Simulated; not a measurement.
# Electron bands of ZnO

A slab with the composition ZnO, 9.6 Å thick, with a = 3.249 Å and b = 5.206 Å in the plane. These bands were computed with PBE (a plane-wave cutoff of 420 eV and 6 × 4 × 1 k-points). Dots are the computed points. Zero is the top of the valence band.

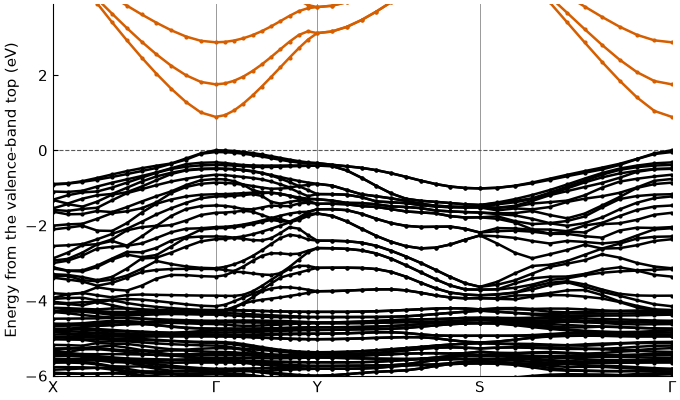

Both band edges lie at Γ on this path. The gap is 0.89 eV and direct on this path, to within 0.01 eV. Gaps from PBE tend to fall short of measured ones, often by a third or more.

Cost of the run (SCF, fields at the nuclei and bands, PBE, ZnO, 16 atoms, k-mesh 6×4×1, cutoff 420 eV): 85 s of wall time on 4 threads of Arm Neoverse V1, shared host.
